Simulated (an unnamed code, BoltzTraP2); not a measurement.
## Carriers in GaN

Aim: where do the bands of GaN have their extrema, how heavy are electrons and holes, and what Seebeck coefficient follows?

Calculated with the unnamed code; DFT PBEsol, scalar-relativistic, plane waves, PAW.

**What experiment says.**

For GaN, wurtzite (literature experimental value, sample not described, 2 K), “On the origin of Blue Luminescence in Mg doped GaN” (2017, arxiv:1708.04036) quotes earlier work: band gap (band gap at 2 K) 3.51 eV [Literature value quoted for comparison without method or sample details; may be an …].

“Temperature dependent photon emission spectra of free excitons in phonon field of GaN” (2005, arxiv:cond-mat/0501724) quotes from earlier work for GaN, wurtzite (literature value used as model input): effective mass (electron effective mass, quoted measured value) 0.2 m0 [literature value quoted in passing as well measured; method, direction and temperature …].

The database entry behind the starting cell differs from later determinations by our own check (about 0.3 % short, ideal inner coordinate), so it need not match the best structure at ambient conditions.

### Step 1. Starting point

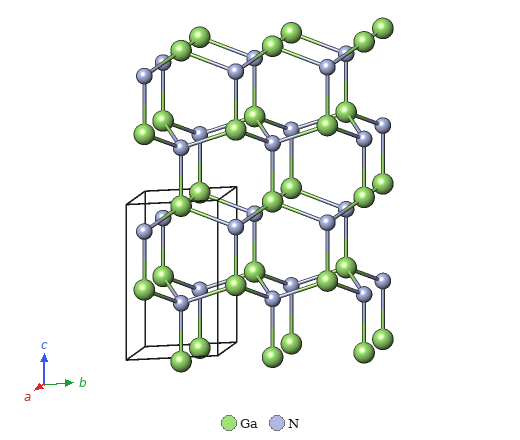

The starting structure, seen slightly off an axis (gallium green, nitrogen light blue). 2×3×2 cells are drawn. Some periodic images of atoms are drawn too.

As a file:

```
Ga N
1.0
     3.18000    0.00000    0.00000
    -1.59000    2.75396    0.00000
     0.00000    0.00000    5.16600
Ga N
2 2
Direct
  0.33333 0.66667 0.00000
  0.66667 0.33333 0.50000
  0.33333 0.66667 0.37500
  0.66667 0.33333 0.87500
```

### Step 2. A first look on a coarse mesh

A coarse mesh with broad smearing shows cheaply whether there is a gap and how far the cell is from rest. The later settings follow from it.

input.yaml

```yaml
crystal:
  lattice:
    - [3.18, 0.0, 0.0]
    - [-1.59, 2.753961, 0.0]
    - [0.0, 0.0, 5.166]
  atoms:
    - { symbol: Ga, position: [0.333333, 0.666667, 0.0] }
    - { symbol: Ga, position: [0.666667, 0.333333, 0.5] }
    - { symbol: "N", position: [0.333333, 0.666667, 0.375] }
    - { symbol: "N", position: [0.666667, 0.333333, 0.875] }
kpoints:
  mp_grid: { grid: [6, 6, 4] }
hamiltonian:
  xc: pbesol
scf:
  occupations: { method: gaussian, width: 0.05 }
output:
  forces: true
  stress: true
  eigenvalues: true
```

Command:

```console
$ dft run input.yaml --threads 4 --pin off --max-ram 9216MiB --backend cpu --events-out ev --progress --plain --runs-dir out
```

Numbers of over 12 decimals in the logs are rounded to 6 here.

The program printed:

```text
Warning: the atoms were moved onto the symmetric positions of the space group found under crystal.symmetry.tolerance 1.0e-5 (fractional; no operation is sought that the atoms, as they stand in a round, miss by more than twice it, and no atom is moved by as much as it), and the run uses the moved positions. Before a round's move an operation carried an atom to 3.18e-6 Å from where it should land, the largest such dist [...]
Engine: dft, aarch64-unknown-linux-gnu
Pseudopotentials: kind: paw
Pseudopotential: Ga, paw, valence charge 13, recommended cutoff 420 eV (normal), Ga.paw
Pseudopotential: N, paw, valence charge 5, recommended cutoff 420 eV (normal), N.paw
Functional definition: PBEsol
  exchange = pbesol_x
  correlation = pbesol_c
Crystal: 4 atoms, lattice volume = 45.242 Å³
Basis set: ecut = 420 eV, 881 PW (Γ), exchange–correlation on 48×48×72 points (8 copies of the dense FFT grid, shifted against one another)
Bands: 22, of which v1, the nominal top of the filled ones, is band 18 counted from 1 (17 counted from 0)
Symmetry: 12 space group operations
Space group: P63mc (ITA 186), of the structure as read, at distance tolerance 3.6e-5 Å
k-points: 21 of 144 (time reversal used)
Non-local potential: Ga, projectors of the file, l = 0: 2, l = 1: 2, l = 2: 3, l = 3: 1
Non-local potential: N, projectors of the file, l = 0: 2, l = 1: 2, l = 2: 1
PAW form: soft (Blöchl's): semilocal exchange-correlation on the pseudo side does not see the compensation charge
PAW frozen core: Ga, regenerated for the run's functional, and the local potential with it (the file was generated under x = pbe(κ = 0.804, μ = 0.219515), c = pbe(β = 0.066725))
PAW frozen core: N, regenerated for the run's functional, and the local potential with it (the file was generated under x = pbe(κ = 0.804, μ = 0.219515), c = pbe(β = 0.066725))
PAW one-centre angular grid: Ga, 590 points (default); XC on 64 Gauss nodes
PAW one-centre angular grid: N, 110 points (default); XC on 64 Gauss nodes
Initial density: superposition of atomic densities (neutral atoms: chi_scale 0, normalization atom), corrected by the library's trained network
Initial wavefunctions: pseudopotential atomic-orbital guess
Functional: x = pbesol(κ = 0.804, μ = 0.123457), c = pbesol(β = 0.046)
SCF iter   1: F=—  HF=-8245.706290 eV  |F-HF|=—  |Δ(HF+E_count)|=         —  Δρ=1.25e-2  dr2=6.84e-2  ethr=1.77e-3  ⟨swp⟩=5.1  Hψ=1850  notcnv=0
preconditioner: auto → Resta (q_TF=auto, 2.626 Å⁻¹)  ε∞=5.0  [insulator: Δε(μ)=1.813 eV  Ē_g=16.532 eV  σ=0.050 eV  W_gap=1.00  n_scr=22 (ndim 8)  ℏωp=33.1 eV  f_vac=0.008  D(μ)=0.00/eV (n_scr^D=0)  ε∞_Penn≈5.0]
SCF iter   2: F=—  HF=-8245.686913 eV  |F-HF|=—  |Δ(HF+E_count)|=   1.94e-2  Δρ=1.88e-3  dr2=1.64e-3  ethr=1.90e-4  ⟨swp⟩=2.1  Hψ=820  notcnv=0
SCF iter   3: F=—  HF=-8245.686714 eV  |F-HF|=—  |Δ(HF+E_count)|=   1.99e-4  Δρ=8.68e-4  dr2=2.51e-4  ethr=4.57e-6  ⟨swp⟩=2.1  Hψ=596  notcnv=0
SCF iter   4: F=—  HF=-8245.686734 eV  |F-HF|=—  |Δ(HF+E_count)|=   2.00e-5  Δρ=1.35e-4  dr2=9.73e-6  ethr=6.96e-7  ⟨swp⟩=2.0  Hψ=840  notcnv=0
SCF iter   5: F=—  HF=-8245.686710 eV  |F-HF|=—  |Δ(HF+E_count)|=   2.34e-5  Δρ=1.02e-4  dr2=2.84e-6  ethr=2.70e-8  ⟨swp⟩=2.0  Hψ=836  notcnv=0
SCF iter   6: F=—  HF=-8245.686711 eV  |F-HF|=—  |Δ(HF+E_count)|=   1.29e-6  Δρ=2.49e-5  dr2=1.88e-7  ethr=7.88e-9  ⟨swp⟩=2.0  Hψ=793  notcnv=0
SCF iter   7: F=-8245.686712 eV  HF=-8245.686712 eV  |F-HF|=5.51e-9  |Δ(HF+E_count)|=   1.19e-7  Δρ=3.41e-6  dr2=5.54e-9  ethr=2.78e-10  ⟨swp⟩=4.3  Hψ=1717  notcnv=0
SCF 1 converged in 7 iterations: F = -8245.686712 eV  dr2 = 5.54e-9
  greatest PAW one-centre occupation: 0.995 electrons in one spin orbital (limit 2), on the Ga atom at site 1 (counted from 0), in its partial waves of l = 2
SCF converged after 7 iterations
Free energy (F): -8245.686712 eV
Harris-Foulkes:  -8245.686712 eV  (|F-HF|=5.51e-9)
Internal energy: -8245.686712 eV  (E = F + TS)
E sigma→0 (E₀):  -8245.686712 eV
Fermi energy:    10.667776 eV
--- Per-component energies (eV) ---
  E_band       = -10.468357
  E_kinetic    = 494.030034
  E_local      = -3889.019518  (includes V_loc(G=0)·N_el)
  E_nonlocal   = 951.099146
  E_hartree    = 1787.887310
  E_xc         = -255.580710
  E_vxc        = -267.991218  (∫ρ·V_xc dr)
  E_paw        = -4152.058524  (= ΣΔE_a)
  E_vpaw       = -874.361995  (= ΣTr[D̂ρ^β])
  E_aug_tail   = 0.000042  (compensation charges beyond the density's cutoff)
  E_ewald      = -3183.826644
  E_core_change = 1.782153  (= ΣΔE_core)
  E_smearing   = -0.000000  (= −TS)
  E_closure    = -0.000000  (closes the sum)
  Σ components = -8245.686712   (vs F -8245.686712, Δ=0.00e0)
--- Forces (eV/Å), atoms counted from 1 ---
  atom   1  Ga     0.00000000    -0.00000000    -0.13323266
  atom   2  Ga     0.00000000     0.00000000    -0.13323266
  atom   3  N      0.00000000    -0.00000000     0.13323044
  atom   4  N     -0.00000000     0.00000000     0.13323044
  max |Σ_I F_I| component: 4.44e-6 eV/Å
--- Stress (GPa, compression-positive) ---
        0.333873       0.000000       0.000000
        0.000000       0.333873       0.000000
        0.000000       0.000000       2.370304
  P = ⅓ Tr σ = 1.0127 GPa (10.127 kbar)
--- Band table (eV; the first three rows and the last of 21) ---
  k-point 0: bands = [... 14 lower, 8.6403, 9.6523, 9.7141, 9.7141, 11.6205, 13.9304, 18.8608, 19.5293]
  k-point 1: bands = [... 14 lower, 8.7899, 8.7899, 9.5496, 9.5496, 12.8135, 14.0386, 18.4708, 19.2275]
  k-point 2: bands = [... 14 lower, 9.1631, 9.1631, 9.1631, 9.1631, 13.9363, 13.9363, 18.1436, 18.1436]
  k-point 20: bands = [... 14 lower, 5.4227, 5.4227, 8.1910, 8.1910, 16.1124, 16.1124, 16.9118, 16.9118]
```

The job ended after 0.76 s (4 threads of Arm Neoverse V1, shared host; peak memory 0.32 GiB).

A gap read on the k-mesh alone can miss the band edges.

This step gave:

* free energy: -8245.6867 eV
* pressure: 1.013 GPa
* energy per atom: -2061.4217 eV
* volume per atom: 11.31 Å³
* VBM k: 0, 0, 0
* CBM k: 0, 0, 0
* gap on the ground-state mesh: 1.906 eV
* direct gap on the ground-state mesh: 1.906 eV

Force by atom:

| atom | x (eV/Å) | y (eV/Å) | z (eV/Å) | size |
| --- | --- | --- | --- | --- |
| Ga1 | 0.000 | 0.000 | -0.133 | 0.133 |
| Ga2 | 0.000 | 0.000 | -0.133 | 0.133 |
| N3 | 0.000 | 0.000 | 0.133 | 0.133 |
| N4 | 0.000 | 0.000 | 0.133 | 0.133 |

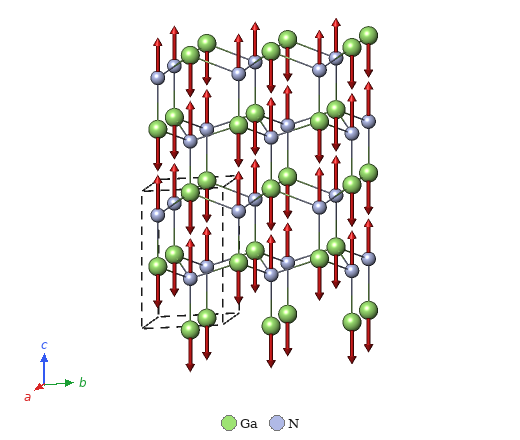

Force as arrows, the longest 0.133 eV/Å. 2×3×2 cells are drawn. Some periodic images of atoms are drawn too.

The cell starts compressed (1.0 GPa), and the mesh shows a gap of 1.91 eV.

### Step 3. The cell as tabulated

The cell keeps its given size, so that the results do not carry the functional's error in volume. The ions relax in it.

input.yaml, the sections that differ from step 2:

```yaml
kpoints:
  mp_grid: { grid: [12, 12, 6] }
scf:
  occupations: { method: gaussian, width: 0.02 }
output:
  forces: true
  stress: true
  eigenvalues: true
  populations: true
relax:
  adjacent_minimum: "off"
  f_tol: 0.001
  max_steps: 60
# crystal, hamiltonian: as in step 2
```

The program printed:

```text
[...]
Warning: output.stress: scf.convergence.dr2_threshold = 1e-9 eV (the default of a walk held to its f_tol) is looser than the 4e-10 eV advised for a printed stress (1e-10 eV for each atom of the cell: 4). What an SCF threshold leaves in a stress goes as its square root, and in the free energy as the threshold itself, and one threshold admits the most on a small cell: [figures from the program's tests cut] Every solve  [...]
[...]
Crystal: 4 atoms, lattice volume = 45.242 Å³
Basis set: ecut = 420 eV, 881 PW (Γ), exchange–correlation on 48×48×72 points (8 copies of the dense FFT grid, shifted against one another)
Bands: 22, of which v1, the nominal top of the filled ones, is band 18 counted from 1 (17 counted from 0)
Symmetry: 12 space group operations
[...]
k-points: 76 of 864 (time reversal used)
[...]
SCF iter   1: F=—  HF=-8245.711841 eV  |F-HF|=—  |Δ(HF+E_count)|=         —  Δρ=1.27e-2  dr2=7.05e-2  ethr=1.77e-3  ⟨swp⟩=5.3  Hψ=6983  notcnv=0
[...]
SCF iter   7: F=-8245.691726 eV  HF=-8245.691726 eV  |F-HF|=5.26e-9  |Δ(HF+E_count)|=   1.07e-7  Δρ=3.13e-6  dr2=4.65e-9  ethr=2.78e-10  ⟨swp⟩=4.0  Hψ=5972  notcnv=0
SCF 1 converged in 7 iterations: F = -8245.691726 eV  dr2 = 4.65e-9
[...]
relax step   1: F+E_penalty+E_count = -8245.69172582 eV  Δ(F+E_penalty+E_count) = +0.000e0 eV  max|allowed force component| = 1.330e-1 eV/Å  Δτ_max = 0.0000 Å  (7 SCF iters, dr2 threshold 1.00e-7 eV, accepted)
[...]
iter 1 solved again at ethr=6.13e-8 eV; its pass at ethr=3.10e-3 eV (dr2=2.21e-5 eV) is discarded
[...]
SCF iter   3: F=-8245.692449 eV  HF=-8245.692449 eV  |F-HF|=1.48e-8  |Δ(HF+E_count)|=   1.34e-6  Δρ=1.93e-5  dr2=1.40e-7  ethr=3.07e-9  ⟨swp⟩=3.0  Hψ=7172  notcnv=0
SCF 2 converged in 3 iterations: F = -8245.692449 eV  dr2 = 1.40e-7
[...]
relax step   2: F+E_penalty+E_count = -8245.69244859 eV  Δ(F+E_penalty+E_count) = -7.228e-4 eV  max|allowed force component| = 9.277e-2 eV/Å  Δτ_max = 0.0016 Å  (3 SCF iters, dr2 threshold 1.11e-6 eV, accepted)
SCF iter   1: F=—  HF=-8245.693202 eV  |F-HF|=—  |Δ(HF+E_count)|=         —  Δρ=7.61e-4  dr2=1.22e-4  ethr=3.34e-6  ⟨swp⟩=2.9  Hψ=4710  notcnv=0
[...]
SCF iter   4: F=-8245.693153 eV  HF=-8245.693153 eV  |F-HF|=7.49e-8  |Δ(HF+E_count)|=   2.49e-8  Δρ=1.27e-5  dr2=4.67e-8  ethr=1.49e-9  ⟨swp⟩=5.0  Hψ=7274  notcnv=0
SCF 3 converged in 4 iterations: F = -8245.693153 eV  dr2 = 4.67e-8
relax step   3: F+E_penalty+E_count = -8245.69315251 eV  Δ(F+E_penalty+E_count) = -7.039e-4 eV  max|allowed force component| = 2.777e-3 eV/Å  Δτ_max = 0.0037 Å  (4 SCF iters, dr2 threshold 5.38e-7 eV, accepted)
[...]
relax step   4: F+E_penalty+E_count = -8245.69315256 eV  Δ(F+E_penalty+E_count) = -5.163e-8 eV  max|allowed force component| = 2.756e-3 eV/Å  Δτ_max = 0.0000 Å  (5 SCF iters, accepted)
SCF iter   1: F=—  HF=-8245.693169 eV  |F-HF|=—  |Δ(HF+E_count)|=         —  Δρ=2.64e-5  dr2=1.44e-7  ethr=4.04e-9  ⟨swp⟩=2.0  Hψ=4256  notcnv=0
[...]
SCF iter   4: F=-8245.693153 eV  HF=-8245.693153 eV  |F-HF|=1.22e-10  |Δ(HF+E_count)|=  4.73e-11  Δρ=6.68e-7  dr2=1.80e-10  ethr=2.78e-12  ⟨swp⟩=4.0  Hψ=5365  notcnv=0
SCF 5 converged in 4 iterations: F = -8245.693153 eV  dr2 = 1.80e-10
relax step   5: F+E_penalty+E_count = -8245.69315319 eV  Δ(F+E_penalty+E_count) = -6.291e-7 eV  max|allowed force component| = 2.976e-4 eV/Å  Δτ_max = 0.0001 Å  (4 SCF iters, accepted)
SCF converged after 4 iterations
Free energy (F): -8245.693153 eV
[...]
Internal energy: -8245.693153 eV  (E = F + TS)
E sigma→0 (E₀):  -8245.693153 eV
Fermi energy:    10.660906 eV
[...]
--- Forces (eV/Å), atoms counted from 1 ---
  atom   1  Ga    -0.00000000    -0.00000000     0.00029783
  atom   2  Ga     0.00000000     0.00000000     0.00029783
  atom   3  N      0.00000000    -0.00000000    -0.00029739
  atom   4  N     -0.00000000     0.00000000    -0.00029739
  max |Σ_I F_I| component: 8.78e-7 eV/Å
--- Stress (GPa, compression-positive) ---
        0.744899       0.000000       0.000000
        0.000000       0.744899       0.000000
        0.000000       0.000000       1.595328
  P = ⅓ Tr σ = 1.0284 GPa (10.284 kbar)
--- Band table (eV; the first three rows and the last of 76) ---
  k-point 0: bands = [... 14 lower, 8.6378, 9.6742, 9.7003, 9.7003, 11.6214, 13.9109, 18.8656, 19.5272]
  k-point 1: bands = [... 14 lower, 8.7057, 8.8576, 9.6260, 9.6260, 12.3045, 13.9683, 18.6703, 19.5581]
  k-point 2: bands = [... 14 lower, 8.8930, 8.8930, 9.4244, 9.4244, 13.2950, 14.0667, 18.2630, 18.6894]
  k-point 75: bands = [... 14 lower, 5.4031, 5.4031, 8.2104, 8.2104, 16.0993, 16.0993, 16.9351, 16.9351]
--- Relaxed structure (5 steps of the walk, 5 accepted, 0 SCFs on fresh bases) ---
  F+E_penalty+E_count = -8245.69315319 eV   max|allowed force component| = 2.976e-4 eV/Å
  atoms:
    - { symbol: Ga, position: [0.333333, 0.666667, -0.0010513] }
    - { symbol: Ga, position: [0.666667, 0.333333, 0.498949] }
    - { symbol: N, position: [0.333333, 0.666667, 0.376051] }
    - { symbol: N, position: [0.666667, 0.333333, 0.876051] }
--- Löwdin populations: 4 sites ---
  site symbol       q [e]
     0     Ga     12.2508
     1     Ga     12.2508
     2      N      5.7119
     3      N      5.7119
  spilling = 0.002075 (of n_electrons = 36.000000)
```

Elapsed: 8.9 s, on 4 threads; peak memory 0.43 GiB; 34 s of CPU time.

The steps of the relaxation:

| step | energy less that of the first step (eV) | largest force component (eV/Å) |
| --- | --- | --- |
| 1 | 0.0000 | 0.1330 |
| 2 | -0.0007 | 0.0928 |
| 3 | -0.0014 | 0.0028 |
| 4 | -0.0014 | 0.0028 |
| 5 | -0.0014 | 0.0003 |

Forces are held to the 12 operations that the run works with; a distortion that breaks them can't arise in this run.

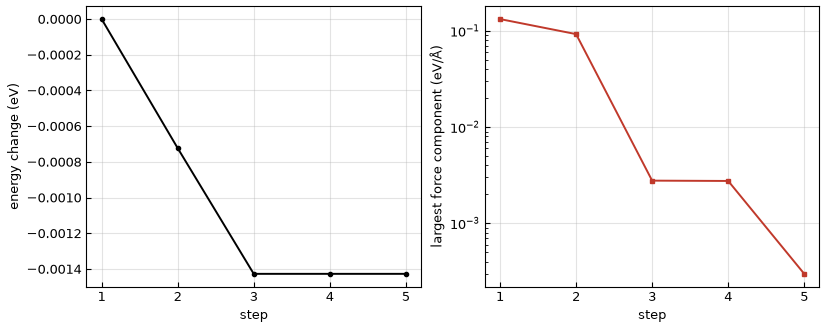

Energy and largest force along the relaxation.

Final coordinates:

```cif
data_structure
_symmetry_space_group_name_H-M 'P 1'
_symmetry_Int_Tables_number 1
_cell_length_a 3.1800
_cell_length_b 3.1800
_cell_length_c 5.1660
_cell_angle_alpha 90.000
_cell_angle_beta 90.000
_cell_angle_gamma 120.000
_cell_volume 45.24
loop_
_atom_site_label
_atom_site_type_symbol
_atom_site_fract_x
_atom_site_fract_y
_atom_site_fract_z
_atom_site_occupancy
Ga1 Ga 0.33333 0.66667 0.99895 1
Ga2 Ga 0.66667 0.33333 0.49895 1
N3 N 0.33333 0.66667 0.37605 1
N4 N 0.66667 0.33333 0.87605 1
```

Numbers from this step:

```yaml
free_energy: -8245.6932 eV
pressure: 1.028 GPa
energy_per_atom: -2061.4233 eV
gap_on_the_ground_state_mesh: 1.921 eV
direct_gap_on_the_ground_state_mesh: 1.921 eV
```

The relaxation ends 0.4 meV an atom lower, with a largest force component of 3.0e-4 eV/Å.

### Step 4. Band mesh and path

A mesh of 24×24×12 points at fixed density shows where the extrema lie and feeds the interpolation.

input.yaml

```yaml
crystal:
  lattice:
    - [3.1800001247, 0.0, 0.0]
    - [-1.5900000623, 2.753960892, 0.0]
    - [0.0, 0.0, 5.166]
  atoms:
    - { symbol: Ga, position: [0.3333333333, 0.6666666667, -0.0010513031] }
    - { symbol: Ga, position: [0.6666666667, 0.3333333333, 0.4989486969] }
    - { symbol: "N", position: [0.3333333333, 0.6666666667, 0.3760513031] }
    - { symbol: "N", position: [0.6666666667, 0.3333333333, 0.8760513031] }
kpoints:
  mp_grid: { grid: [12, 12, 6] }
  band_path:
    path:
      - [[0.0, 0.0, 0.0], [0.5, 0.0, 0.0], [0.33333333, 0.33333333, 0.0], [0.0, 0.0, 0.0], [0.0, 0.0, 0.5], [0.5, 0.0, 0.5], [0.33333333, 0.33333333, 0.5], [0.0, 0.0, 0.5]]
      - [[0.5, 0.0, 0.5], [0.5, 0.0, 0.0]]
      - [[0.33333333, 0.33333333, 0.5], [0.33333333, 0.33333333, 0.0]]
    npoints: 8
hamiltonian:
  xc: pbesol
scf:
  occupations: { method: gaussian, width: 0.01 }
  n_extra_bands: 10
output:
  eigenvalues: true
  boltztrap: { nscf_kmesh: [24, 24, 12] }
checkpoint:
  read: start.run
  write: ck
  compress: false
  write_wavefunctions: false
  write_every: 100000
```

The program printed:

```text
Warning: checkpoint.read: basis.xc_grid differs: saved 2, current 1 (points along each axis for each point of the dense box; where the key is left out runs that use forces, runs that use the stress, dielectric runs by a finite field, finite-displacement phonons, runs of phonons.displacement_patterns under a GGA or a meta-GGA, phonons by method: dfpt, dielectric runs by the response, runs on support functions, runs on [...]
[...]
Crystal: 4 atoms, lattice volume = 45.242 Å³
Basis set: ecut = 420 eV, 881 PW (Γ)
Bands: 28, of which v1, the nominal top of the filled ones, is band 18 counted from 1 (17 counted from 0)
Symmetry: 12 space group operations
[...]
k-points: 76 of 864 (time reversal used)
[...]
SCF iter   1: F=—  HF=-8245.693148 eV  |F-HF|=—  |Δ(HF+E_count)|=         —  Δρ=7.21e-7  dr2=1.97e-10  ethr=1.57e-8  ⟨swp⟩=3.1  Hψ=15037  notcnv=0
eigensolver tolerance schedule: the retry pair's looser diagonalisation over-reported the residual by 28658.83 of it (diagonalisation noise at 0.17 of the residual, at the tolerance the schedule requests for it); recorded, not acted on — ethr = c·dr2/N_el stays at c = 1.0e-1
[...]
SCF iter   6: F=-8245.693148 eV  HF=-8245.693148 eV  |F-HF|=0.00e0  |Δ(HF+E_count)|=    0.00e0  Δρ=2.74e-9  dr2=2.37e-15  ethr=1.00e-12  ⟨swp⟩=1.0  Hψ=4560  notcnv=0
SCF 1 converged in 6 iterations: F = -8245.693148 eV  dr2 = 2.37e-15
[...]
NSCF: frozen V_eff on 75 k-points
[...]
SCF converged after 6 iterations
Free energy (F): -8245.693148 eV
[...]
Internal energy: -8245.693148 eV  (E = F + TS)
E sigma→0 (E₀):  -8245.693148 eV
Fermi energy:    10.660846 eV
[...]
--- Band table (eV; the first three rows and the last of 76) ---
  k-point 0: bands = [... 14 lower, 8.6378, 9.6742, 9.7003, 9.7003, 11.6214, 13.9109, 18.8656, 19.5272, ... 6 higher]
  k-point 1: bands = [... 14 lower, 8.7057, 8.8576, 9.6260, 9.6260, 12.3045, 13.9683, 18.6703, 19.5581, ... 6 higher]
  k-point 2: bands = [... 14 lower, 8.8930, 8.8930, 9.4244, 9.4244, 13.2950, 14.0667, 18.2630, 18.6894, ... 6 higher]
  k-point 75: bands = [... 14 lower, 5.4031, 5.4031, 8.2104, 8.2104, 16.0993, 16.0993, 16.9351, 16.9351, ... 6 higher]
```

Run time: 13 s. Hardware: 4 threads; peak memory 0.49 GiB.

This step gave:

- free energy: -8245.6931 eV

Electronic bands along the path, in eV, zero at the Fermi level of the run; v1 is the highest filled band, c1 the lowest empty one:

| point | v4 | v3 | v2 | v1 | c1 | c2 | c3 |
| --- | --- | --- | --- | --- | --- | --- | --- |
| Γ | -2.02 | -0.99 | -0.96 | -0.96 | 0.96 | 3.25 | 8.21 |
| M | -5.25 | -3.77 | -3.22 | -1.98 | 3.98 | 4.58 | 5.02 |
| K | -6.37 | -4.00 | -4.00 | -3.74 | 4.07 | 6.88 | 6.88 |
| Γ | -2.02 | -0.99 | -0.96 | -0.96 | 0.96 | 3.25 | 8.21 |
| A | -1.50 | -1.50 | -1.50 | -1.50 | 3.27 | 3.27 | 7.46 |
| L | -2.95 | -2.95 | -2.88 | -2.88 | 3.37 | 3.37 | 6.78 |
| H | -5.26 | -5.26 | -2.45 | -2.45 | 5.44 | 5.44 | 6.27 |
| A | -1.50 | -1.50 | -1.50 | -1.50 | 3.27 | 3.27 | 7.46 |
| jump to L | -2.95 | -2.95 | -2.88 | -2.88 | 3.37 | 3.37 | 6.78 |
| M | -5.25 | -3.77 | -3.22 | -1.98 | 3.98 | 4.58 | 5.02 |
| jump to H | -5.26 | -5.26 | -2.45 | -2.45 | 5.44 | 5.44 | 6.27 |
| K | -6.37 | -4.00 | -4.00 | -3.74 | 4.07 | 6.88 | 6.88 |

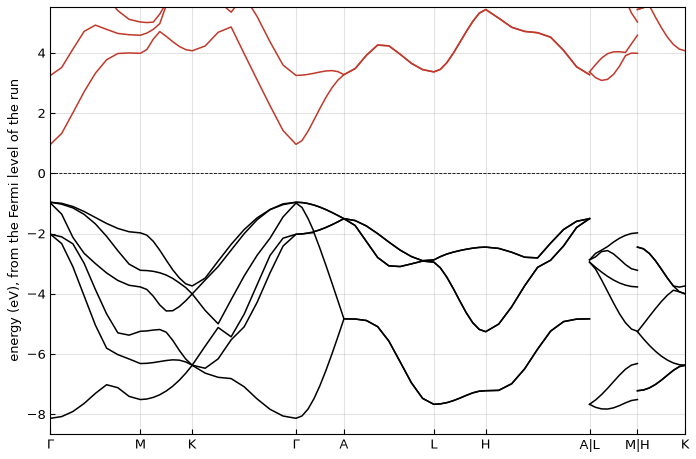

Electronic bands along the path; lines of filled and empty bands in two colours.

The path shows a direct gap of 1.92 eV (valence top at Γ, conduction bottom at Γ).

(Part 1 of 3 ends here.)

[Launcher and loader lines and one remark on files are left out of these logs.]

[Logs are printed without paths, hosts, clocks, repeated set-up lines and the standing remarks that a program may print on its own settings, such as how far it seeks lower states.]

[Hosts, paths, dates, database ids (printed as entryN), source tags and the programs' standing remarks are cut or masked in the printed files.]
